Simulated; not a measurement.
Geometry relaxation of HBr

HBr, computed with RKS PBE0-D4/def2-TZVP.

Figures and captions count atoms from 1; the log counts them from 0 in places.

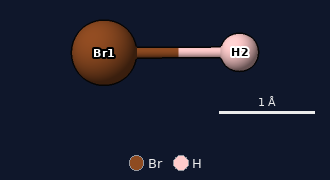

Figure 1. The starting structure (ball-and-stick view, seen on its broad side; atoms are numbered from 1 in the order of the input). Bond lengths as drawn: Br–H 1.42 Å.

**Key numbers**

```csv
quantity,value
outcome,converged
total energy,−70054.5783 eV
mean-field energy,−70054.5728 eV
dispersion energy,−0.0055 eV
SCF solution under orbital rotations,stable
largest force (length of the vector) at the end,under 0.001 eV/Å
dipole moment,0.95 D
hardware,"4 threads of Arm Neoverse V1, 23 GiB of memory available, shared host"
wall time,0.95 s (CPU time 2.9 s)
peak memory,0.4 GiB
```

**Input file**
```yaml
crystal:
  periodic: [false, false, false]
  atoms:
    - {symbol: Br, position_ang: [-1.714700, -1.834690, -0.220532]}
    - {symbol: H, position_ang: [-2.680351, -2.874217, -0.347637]}
basis:
  gaussian: {orbitals: def2-TZVP}
hamiltonian: {xc: pbe0, dispersion: d4}
relax: {f_tol: 0.005, max_steps: 200}
```

Launch command:
```bash
dft run in.yaml --threads 4 --pin off --events-out ev --progress --plain --max-ram 9574MiB
```

**What the program printed**
```
Functional definition: PBE0
  name "PBE0"
  cite "Adamo & Barone, J. Chem. Phys. 110, 6158 (1999) doi:10.1063/1.478522"
  cite "Perdew, Burke & Ernzerhof, Phys. Rev. Lett. 77, 3865 (1996) doi:10.1103/PhysRevLett.77.3865"
  parent pbe
  parameter a = 0.25
  parameter kappa = 0.804
  parameter beta = 0.06672455060314922
  exchange = (1 - a)*pbe_x(kappa = kappa, mu = beta*pi^2/3) + a*exact_x
  correlation = pbe_c(beta = beta)
457 factors; their error is unknown
mean field evaluation 1: about -70054.0299 eV, gradient 6.5e0 eV
mean field evaluation 2: about -70054.0953 eV, gradient 3.6e0 eV
mean field evaluation 4: about -70054.1323 eV, gradient 7.0e-2 eV
mean field evaluation 8: about -70054.5726 eV, gradient 7.0e-3 eV
mean field -70054.57257686 eV, -2574.4580575048 hartree, gradient 2.1e-5 eV, S^2 0.000000; 0 other end points of the search recorded, 0 dependent functions left out
the calculation of the forces begins
reference -70054.57259414 eV, -2574.4580581399 hartree; 18, 18 occupied and 36, 36 virtual orbitals, 457 factors
relax step   1: F+E_penalty+E_count = -70054.57809750 eV  Δ(F+E_penalty+E_count) = +0.000e0 eV  max|allowed force component| = 7.472e-2 eV/Å  Δτ_max = 0.0000 Å  (23 SCF iters, accepted)
these checks for a lower state are left out or cut short: starts, cluster_reference, orbital_swaps, neighbouring_geometries, increment
457 factors; their error is unknown
mean field evaluation 16: about -70054.1322 eV, gradient 1.4e-4 eV
mean field -70054.57277546 eV, -2574.4580648032 hartree, gradient 9.2e-6 eV, S^2 0.000000; 0 other end points of the search recorded, 0 dependent functions left out
the calculation of the forces begins
reference -70054.57279273 eV, -2574.4580654381 hartree; 18, 18 occupied and 36, 36 virtual orbitals, 457 factors
relax step   2: F+E_penalty+E_count = -70054.57829501 eV  Δ(F+E_penalty+E_count) = -1.975e-4 eV  max|allowed force component| = 1.338e-2 eV/Å  Δτ_max = 0.0016 Å  (29 SCF iters, accepted)
these checks for a lower state are left out or cut short: starts, cluster_reference, orbital_swaps, neighbouring_geometries, increment
457 factors; their error is unknown
mean field -70054.57278216 eV, -2574.4580650494 hartree, gradient 9.1e-6 eV, S^2 0.000000; 0 other end points of the search recorded, 0 dependent functions left out
the calculation of the forces begins
reference -70054.57279944 eV, -2574.4580656843 hartree; 18, 18 occupied and 36, 36 virtual orbitals, 457 factors
relax step   3: F+E_penalty+E_count = -70054.57830148 eV  Δ(F+E_penalty+E_count) = -6.466e-6 eV  max|allowed force component| = 4.601e-5 eV/Å  Δτ_max = 0.0004 Å  (29 SCF iters, accepted)
457 factors; their error is unknown
mean field evaluation 32: about -70054.1322 eV, gradient 1.2e-4 eV
```

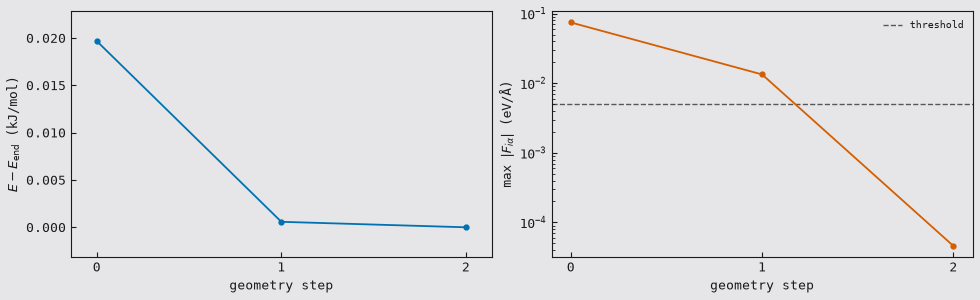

Figure 2. Progress of the relaxation, step by step (the first geometry is step 0 here and step 1 in the log). The energy falls by 0.02 kJ/mol in 2 geometry steps. The largest force component goes from 0.075 to under 0.0001 eV/Å. The atoms keep their places after the best rigid fit (all moves are under 0.005 Å).

```
mean field -70054.57278216 eV, -2574.4580650494 hartree, gradient 9.1e-6 eV, S^2 0.000000; 1 other end points of the search recorded, 0 dependent functions left out
the calculation of the forces begins
reference -70054.57279944 eV, -2574.4580656843 hartree; 18, 18 occupied and 36, 36 virtual orbitals, 457 factors
Total energy: -70054.57831875 eV, -2574.4582685156 hartree
Atom 0 at    -1.716047    -1.836140    -0.220709 Å, force     0.000043     0.000046     0.000006 eV/Å
Atom 1 at    -2.679004    -2.872767    -0.347460 Å, force    -0.000043    -0.000046    -0.000006 eV/Å
Dipole moment:    -0.134450    -0.144736    -0.017697 e Å
```

**Trajectory as extended XYZ (Å, eV, eV/Å), 3 frames, from step=1 to step=3**
```
2
Properties=species:S:1:pos:R:3:forces:R:3 step=1 energy=-70054.57810
Br   -1.7147   -1.8347   -0.2205   -0.0694  -0.0747  -0.0091
H    -2.6804   -2.8742   -0.3476    0.0694   0.0747   0.0091
2
Properties=species:S:1:pos:R:3:forces:R:3 step=2 energy=-70054.57829
Br   -1.7158   -1.8359   -0.2207   -0.0124  -0.0134  -0.0016
H    -2.6792   -2.8730   -0.3475    0.0124   0.0134   0.0016
2
Properties=species:S:1:pos:R:3:forces:R:3 step=3 energy=-70054.57830
Br   -1.7160   -1.8361   -0.2207    0.0000   0.0000   0.0000
H    -2.6790   -2.8728   -0.3475    0.0000   0.0000   0.0000
```

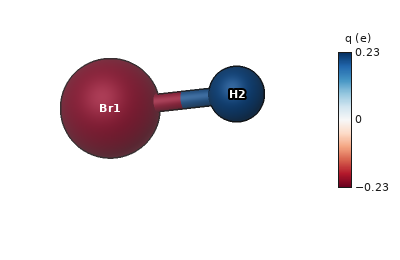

Figure 3. Mulliken charges, as the colour of each atom (ball-and-stick view, seen at a tilt; atoms are numbered from 1 in the order of the input). By element: Br −0.22 and H +0.22 e.
